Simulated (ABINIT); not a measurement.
# LiBH₄: electron bands

LiBH₄, cubic, space group F4̄3m (No. 216), a = 5.711 Å. The bands below were computed with PBEsol in ABINIT (a plane-wave cutoff of 925 eV). Dots are the computed points. Zero is the top of the valence band.

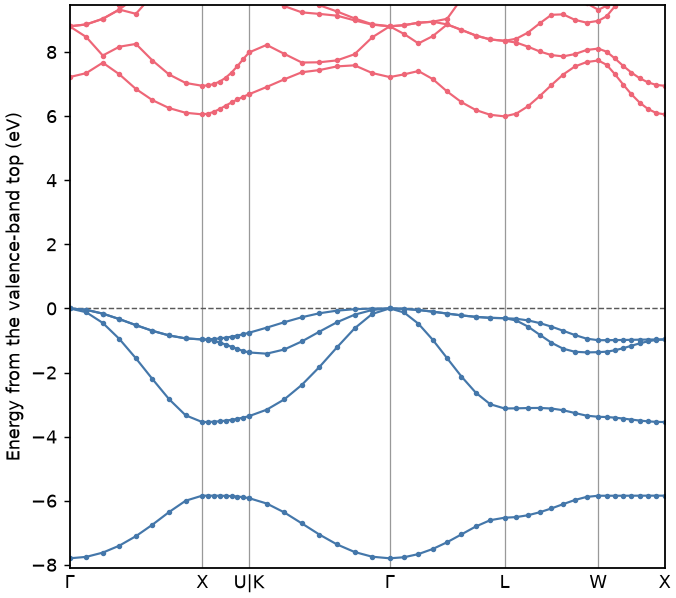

**Where on the path does the valence band peak?** At Γ.

**Where is the bottom of the conduction band?** At L.

**Is the gap on this path direct, and how large is it?** Indirect, 5.99 eV; the smallest vertical gap is 6.30 eV.

PBEsol as a rule gives too small a gap, so the measured one is probably larger. Whether LiBH₄ takes this structure at room conditions isn't tested here.

Measured cost of this study's runs, whether or not they are used above (ABINIT, PBEsol, LiBH4, 6 atoms, cutoff 34 Ha), all on 1 thread of Arm Neoverse V1, shared host:

| run | k-mesh | wall time |
| --- | --- | --- |
| SCF | 6×6×6 | 20 s |
| bands | – | 23 s |

Each time is that of one step. Some steps read the files of earlier runs, which need not all be listed here.
